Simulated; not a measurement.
**Two runs on BaCoSO**

System: BaCoSO (Cmcm, 16 atoms in the cell).
Method of run A: DFT PBE, scalar-relativistic, plane waves, PAW, spin-polarised.

The structure derives from a Materials Project entry. Text and figures count atoms from 1; the logs count them from 0 in places.

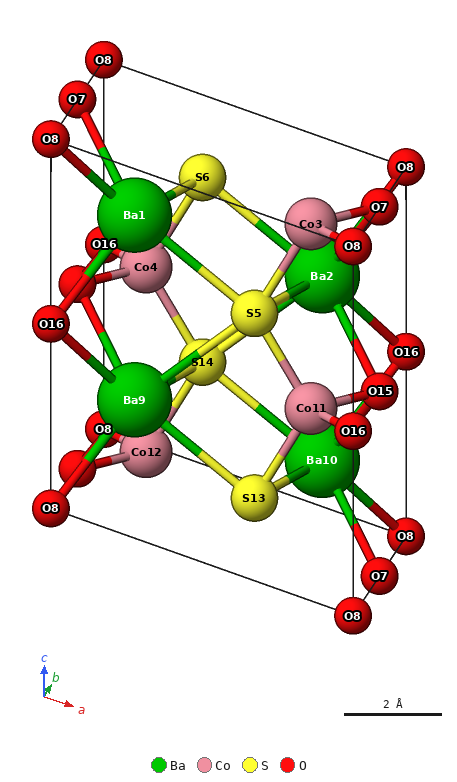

**Figure 1.** The structure as given in the input (ball-and-stick view of the cell of the calculation, seen slightly off an axis; atoms are numbered from 1 in the order of the input).

**The input, run A**
```yaml
crystal:
  lattice:
    - [1.9823095377, -6.3441388641, 0.0]
    - [0.0, 0.0, 6.1208487]
    - [-7.9292381506, 0.0, 0.0]
  atoms:
    - { symbol: Ba, position: [0.2330467743, 0.25, -0.1917383064] }
    - { symbol: Ba, position: [-0.2330467743, 0.75, -0.3082616936] }
    - { symbol: Co, position: [0.8166609467, 0.25, -0.0458347633], spin: 3.0 }
    - { symbol: Co, position: [-0.8166609467, 0.75, -0.4541652367], spin: 3.0 }
    - { symbol: S, position: [-0.3701902248, 0.25, -0.3425475562] }
    - { symbol: S, position: [0.3701902248, 0.75, -0.1574524438] }
    - { symbol: O, position: [0.0, 0.5, 0.0] }
    - { symbol: O, position: [0.0, 0.0, 0.0] }
    - { symbol: Ba, position: [0.2330467743, 0.25, 0.3082616936] }
    - { symbol: Ba, position: [-0.2330467743, 0.75, 0.1917383064] }
    - { symbol: Co, position: [0.8166609467, 0.25, 0.4541652367], spin: -3.0 }
    - { symbol: Co, position: [-0.8166609467, 0.75, 0.0458347633], spin: -3.0 }
    - { symbol: S, position: [-0.3701902248, 0.25, 0.1574524438] }
    - { symbol: S, position: [0.3701902248, 0.75, 0.3425475562] }
    - { symbol: O, position: [0.0, 0.5, 0.5] }
    - { symbol: O, position: [0.0, 0.0, 0.5] }
basis:
  ecutwfc: 420
  ecutrho_ratio: 4
kpoints:
  mp_grid: { grid: [4, 4, 4] }
hamiltonian:
  xc: pbe
scf:
  occupations: { method: gaussian, width: 0.05 }
  lower_state_search: "off"
output:
  forces: true
  stress: true
  eigenvalues: true
  populations: true
magnetization:
  spin_polarized: true
```

Launched with:
```bash
dft run input.yaml --threads 4 --pin off --max-ram 10240MiB --backend cpu --events-out ev --progress --plain --runs-dir out
```

Hardware: 4 threads of Intel Xeon @ 2.70GHz, 189 GiB of memory available, shared host.

**Output, shortened to warnings, some set-up lines, iterations and results (run A)**
```
Basis set: ecut = 420 eV, 6027 PW (Γ), exchange–correlation on 90×90×108 points (8 copies of the dense FFT grid, shifted against one another)
Symmetry: 4 space group operations
k-points: 30 of 64
Initial density: superposition of atomic densities (chi_scale 0.1, normalization cell, long waves kept (reshape's long-wave potential 0.04 eV rms))
[...]
SCF iter   1: F=—  HF=-50200.264265 eV  |F-HF|=—  |Δ(HF+E_count)|=         —  Δρ=6.13e-2 (↑6.13e-2 ↓6.13e-2)  dr2=4.12e1  dr2_m=4.22e0  M=0.000 μB ∫|m|=8.805 μB  β_m=0.30  …
SCF iter   2: F=—  HF=-50195.465320 eV  |F-HF|=—  |Δ(HF+E_count)|=    4.80e0  Δρ=3.41e-2 (↑3.41e-2 ↓3.41e-2)  dr2=1.06e1  dr2_m=2.00e0  M=0.000 μB ∫|m|=9.862 μB  β_m=0.30  …
SCF iter   3: F=—  HF=-50195.017349 eV  |F-HF|=—  |Δ(HF+E_count)|=   4.48e-1  Δρ=3.00e-2 (↑3.00e-2 ↓3.00e-2)  dr2=4.77e0  dr2_m=1.87e0  M=0.000 μB ∫|m|=9.329 μB  β_m=0.65  …
SCF iter   4: F=—  HF=-50195.527244 eV  |F-HF|=—  |Δ(HF+E_count)|=   5.10e-1  Δρ=2.47e-2 (↑2.47e-2 ↓2.47e-2)  dr2=6.62e0  dr2_m=8.43e-2  M=0.000 μB ∫|m|=9.674 μB  β_m=0.61  …
SCF iter   5: F=—  HF=-50194.700229 eV  |F-HF|=—  |Δ(HF+E_count)|=   8.27e-1  Δρ=8.26e-3 (↑8.26e-3 ↓8.26e-3)  dr2=6.48e-1  dr2_m=2.54e-2  M=0.000 μB ∫|m|=8.935 μB  β_m=0.56  …
[... 6 lines ...]
SCF iter  12: F=—  HF=-50194.657088 eV  |F-HF|=—  |Δ(HF+E_count)|=   3.28e-7  Δρ=1.29e-5 (↑1.29e-5 ↓1.29e-5)  dr2=1.58e-6  dr2_m=4.60e-8  M=0.000 μB ∫|m|=9.011 μB  β_m=0.99  …
SCF iter  13: F=—  HF=-50194.657088 eV  |F-HF|=—  |Δ(HF+E_count)|=   1.74e-7  Δρ=7.58e-6 (↑7.58e-6 ↓7.58e-6)  dr2=5.40e-7  dr2_m=1.18e-8  M=0.000 μB ∫|m|=9.011 μB  β_m=1.00  …
SCF iter  14: F=—  HF=-50194.657089 eV  |F-HF|=—  |Δ(HF+E_count)|=   3.43e-8  Δρ=4.87e-6 (↑4.87e-6 ↓4.87e-6)  dr2=1.79e-7  dr2_m=1.50e-8  M=0.000 μB ∫|m|=9.011 μB  β_m=0.88  …
SCF iter  15: F=-50194.657088 eV  HF=-50194.657089 eV  |F-HF|=2.06e-8  |Δ(HF+E_count)|=   9.34e-9  Δρ=1.86e-6 (↑1.86e-6 ↓1.86e-6)  dr2=2.73e-8  dr2_m=1.66e-9  M=0.000 μB …
SCF 1 converged in 15 iterations: F = -50194.657088 eV  dr2 = 2.73e-8
SCF converged after 15 iterations
Magnetization: 0.0000 μB (78.0000 up, 78.0000 down)
Absolute magnetization: 9.0113 μB (∫|ρ↑−ρ↓|, with the PAW one-centre terms)
Spin contamination: 4.8239 ħ² per cell (⟨S²⟩ above its minimum at these occupations)
Per-site moments (μB) at R_I (Å): [(-0.005111806371168376, 1.1995884946504338), (-0.005111806371167563, 1.1995884946504334), (1.8803504064576595, 0.7928607341485988), (1.8803504064576593, 0.7928607341485989), (-0.001373751698816786, 0.9527542286195362), (-0.0013737516988169842, 0.9527542286195364), …
Free energy (F): -50194.657088 eV
Harris-Foulkes:  -50194.657089 eV  (|F-HF|=2.06e-8)
Internal energy: -50194.657088 eV  (E = F + TS)
E sigma→0 (E₀):  -50194.657088 eV
Fermi energy:    10.053283 eV
--- Per-component energies (eV) ---
  E_band       = -1624.452620
  E_kinetic    = 3594.964765
  E_local      = -21595.222780  (includes V_loc(G=0)·N_el)
  E_nonlocal   = 2380.240180
  E_hartree    = 9176.462380
  E_xc         = -1988.418280
  E_vxc        = -2084.722111  (∫ρ·V_xc dr)
  E_paw        = -30007.151522  (= ΣΔE_a)
  E_vpaw       = -2272.628811  (= ΣTr[D̂ρ^β])
  E_aug_tail   = 0.009875  (compensation charges beyond the density's cutoff)
  E_ewald      = -11755.541707
  E_smearing   = -0.000000  (= −TS)
  E_closure    = 0.000000  (closes the sum)
  Σ components = -50194.657088   (vs F -50194.657088, Δ=0.00e0)
--- Forces (eV/Å), atoms counted from 1 ---
  atom   1  Ba     0.00143967    -0.04227593     0.00000000
  atom   2  Ba    -0.00143967     0.04227593    -0.00000000
  atom   3  Co     0.00155254     0.21968924     0.00000000
  atom   4  Co    -0.00155254    -0.21968924    -0.00000000
  atom   5  S     -0.00065432    -0.12209584    -0.00000000
  atom   6  S      0.00065432     0.12209584     0.00000000
  atom   7  O      0.00000000     0.00000000     0.00000000
  atom   8  O      0.00000000     0.00000000    -0.00000000
  atom   9  Ba     0.00143967    -0.04227593     0.00000000
  atom  10  Ba    -0.00143967     0.04227593    -0.00000000
  atom  11  Co     0.00155254     0.21968924     0.00000000
  atom  12  Co    -0.00155254    -0.21968924    -0.00000000
  atom  13  S     -0.00065432    -0.12209584    -0.00000000
  atom  14  S      0.00065432     0.12209584     0.00000000
[...]
```

For run B the input was changed thus:
```diff
-    - { symbol: Co, position: [0.8166609467, 0.25, 0.4541652367], spin: -3.0 }
-    - { symbol: Co, position: [-0.8166609467, 0.75, 0.0458347633], spin: -3.0 }
+    - { symbol: Co, position: [0.8166609467, 0.25, 0.4541652367], spin: 3.0 }
+    - { symbol: Co, position: [-0.8166609467, 0.75, 0.0458347633], spin: 3.0 }
```

Predict how the results change.

With the same functional and potentials, run B lies 26.7 meV per atom higher. The gap of 0.35 eV on the mesh closes. The net moment of the cell goes from 0.00 to 12.00 μB. The pressure goes from −0.41 to 0.01 GPa. The largest force goes from 0.220 to 0.008 eV/Å. The SCF takes 16 iterations against 15. On the same kind of shared host run B took about 2 times as long.

**Output, shortened to warnings, some set-up lines, iterations and results (run B)**
```
Basis set: ecut = 420 eV, 6027 PW (Γ), exchange–correlation on 90×90×108 points (8 copies of the dense FFT grid, shifted against one another)
Symmetry: 8 space group operations
k-points: 30 of 64
Initial density: superposition of atomic densities (chi_scale 0.1, normalization cell, long waves kept (reshape's long-wave potential 0.04 eV rms))
[...]
SCF iter   1: F=—  HF=-50200.730586 eV  |F-HF|=—  |Δ(HF+E_count)|=         —  Δρ=6.09e-2 (↑4.70e-2 ↓6.09e-2)  dr2=4.06e1  dr2_m=2.34e0  M=10.479 μB ∫|m|=10.785 μB  β_m=0.30  …
SCF iter   2: F=—  HF=-50196.016099 eV  |F-HF|=—  |Δ(HF+E_count)|=    4.71e0  Δρ=2.56e-2 (↑2.56e-2 ↓2.19e-2)  dr2=1.06e1  dr2_m=5.76e-1  M=11.989 μB ∫|m|=12.279 μB  β_m=0.30  …
SCF iter   3: F=—  HF=-50195.030429 eV  |F-HF|=—  |Δ(HF+E_count)|=   9.86e-1  Δρ=2.64e-2 (↑1.58e-2 ↓2.64e-2)  dr2=4.20e0  dr2_m=8.69e-1  M=11.975 μB ∫|m|=12.115 μB  β_m=0.30  …
SCF iter   4: F=—  HF=-50194.722143 eV  |F-HF|=—  |Δ(HF+E_count)|=   3.08e-1  Δρ=1.51e-2 (↑1.51e-2 ↓1.44e-2)  dr2=2.97e0  dr2_m=3.90e-1  M=12.000 μB ∫|m|=12.173 μB  β_m=0.56  …
SCF iter   5: F=—  HF=-50194.693174 eV  |F-HF|=—  |Δ(HF+E_count)|=   2.90e-2  Δρ=3.46e-2 (↑8.28e-3 ↓3.46e-2)  dr2=3.74e0  dr2_m=5.92e-1  M=11.716 μB ∫|m|=11.811 μB  β_m=0.45  …
[... 7 lines ...]
SCF iter  13: F=—  HF=-50194.230070 eV  |F-HF|=—  |Δ(HF+E_count)|=   2.19e-6  Δρ=3.93e-5 (↑1.94e-5 ↓3.93e-5)  dr2=7.38e-6  dr2_m=3.61e-7  M=11.998 μB ∫|m|=12.118 μB  β_m=0.98 …
SCF iter  14: F=—  HF=-50194.230070 eV  |F-HF|=—  |Δ(HF+E_count)|=   5.32e-7  Δρ=2.31e-5 (↑1.07e-5 ↓2.31e-5)  dr2=2.52e-6  dr2_m=1.33e-7  M=11.998 μB ∫|m|=12.117 μB  β_m=0.88 …
SCF iter  15: F=—  HF=-50194.230070 eV  |F-HF|=—  |Δ(HF+E_count)|=   2.48e-7  Δρ=4.09e-6 (↑1.25e-6 ↓4.09e-6)  dr2=1.08e-7  dr2_m=7.79e-9  M=11.998 μB ∫|m|=12.117 μB  β_m=0.94 …
SCF iter  16: F=-50194.230069 eV  HF=-50194.230070 eV  |F-HF|=6.12e-8  |Δ(HF+E_count)|=   1.29e-8  Δρ=3.29e-6 (↑2.28e-6 ↓3.29e-6)  dr2=6.15e-8  dr2_m=1.37e-9  M=11.998 μB …
SCF 1 converged in 16 iterations: F = -50194.230069 eV  dr2 = 6.15e-8
SCF converged after 16 iterations
Magnetization: 11.9978 μB (83.9989 up, 72.0011 down)
Absolute magnetization: 12.1183 μB (∫|ρ↑−ρ↓|, with the PAW one-centre terms)
Spin contamination: 0.0866 ħ² per cell (⟨S²⟩ above its minimum at these occupations)
Per-site moments (μB) at R_I (Å): [(0.0016989170909152646, 1.1995884946504338), (0.0016989170909154328, 1.1995884946504334), (2.183347742077124, 0.7928607341485988), (2.1833477420771237, 0.7928607341485989), (0.15156824106292838, 0.9527542286195362), (0.15156824106292852, 0.9527542286195364), …
Free energy (F): -50194.230069 eV
Harris-Foulkes:  -50194.230070 eV  (|F-HF|=6.12e-8)
Internal energy: -50194.222255 eV  (E = F + TS)
E sigma→0 (E₀):  -50194.226162 eV
Entropy (-TS):   -0.007814 eV (-0.488 meV/atom)
Fermi energy:    9.754640 eV
--- Per-component energies (eV) ---
  E_band       = -1638.369045
  E_kinetic    = 3592.300040
  E_local      = -21575.032747  (includes V_loc(G=0)·N_el)
  E_nonlocal   = 2376.813820
  E_hartree    = 9159.240961
  E_xc         = -1988.097141
  E_vxc        = -2084.381221  (∫ρ·V_xc dr)
  E_paw        = -30003.915397  (= ΣΔE_a)
  E_vpaw       = -2266.522839  (= ΣTr[D̂ρ^β])
  E_aug_tail   = 0.009917  (compensation charges beyond the density's cutoff)
  E_ewald      = -11755.541707
  E_smearing   = -0.007814  (= −TS)
  E_closure    = 0.000000  (closes the sum)
  Σ components = -50194.230069   (vs F -50194.230069, Δ=0.00e0)
--- Forces (eV/Å), atoms counted from 1 ---
  atom   1  Ba     0.00174710    -0.00112747     0.00000000
  atom   2  Ba    -0.00174710     0.00112747    -0.00000000
  atom   3  Co    -0.00040268     0.00799125    -0.00000000
  atom   4  Co     0.00040268    -0.00799125     0.00000000
  atom   5  S     -0.00160977    -0.00154399    -0.00000000
  atom   6  S      0.00160977     0.00154399     0.00000000
  atom   7  O      0.00000000     0.00000000     0.00000000
  atom   8  O     -0.00000000     0.00000000     0.00000000
  atom   9  Ba     0.00174710    -0.00112747     0.00000000
  atom  10  Ba    -0.00174710     0.00112747    -0.00000000
  atom  11  Co    -0.00040268     0.00799125    -0.00000000
  atom  12  Co     0.00040268    -0.00799125     0.00000000
  atom  13  S     -0.00160977    -0.00154399    -0.00000000
  atom  14  S      0.00160977     0.00154399     0.00000000
[...]
```

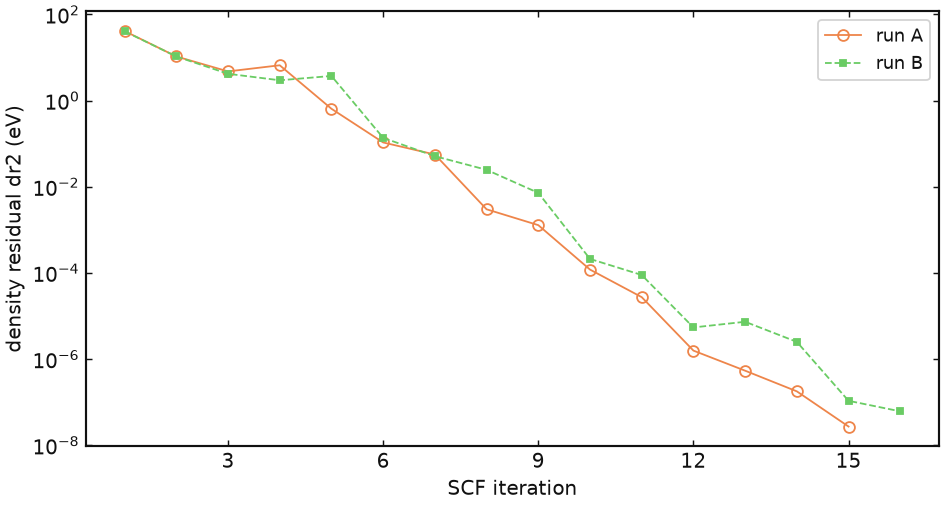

**Figure 2.** Convergence of the two runs: density residual dr2 against the SCF iteration. Run A takes 15 iterations in all, and run B takes 16.

**The two runs side by side**

```csv
quantity,run A,run B
outcome,converged,converged
free energy per atom (eV),−3137.1661,−3137.1394
"energy per atom, smearing taken to zero (eV)",−3137.1661,−3137.1391
gap on the mesh (eV),0.35,0.00
net moment of the cell (μB),0.00,12.00
absolute moment of the cell (μB),9.01,12.12
pressure (GPa),−0.41,0.01
largest force (eV/Å),0.220,0.008
SCF iterations,15,16
irreducible k-points,30,30
plane waves at Γ,6027,6027
wall time (shared host),36 s,73 s
```

For run A: Semilocal DFT without U tends to delocalise the d electrons of such compounds and to underestimate the gap.
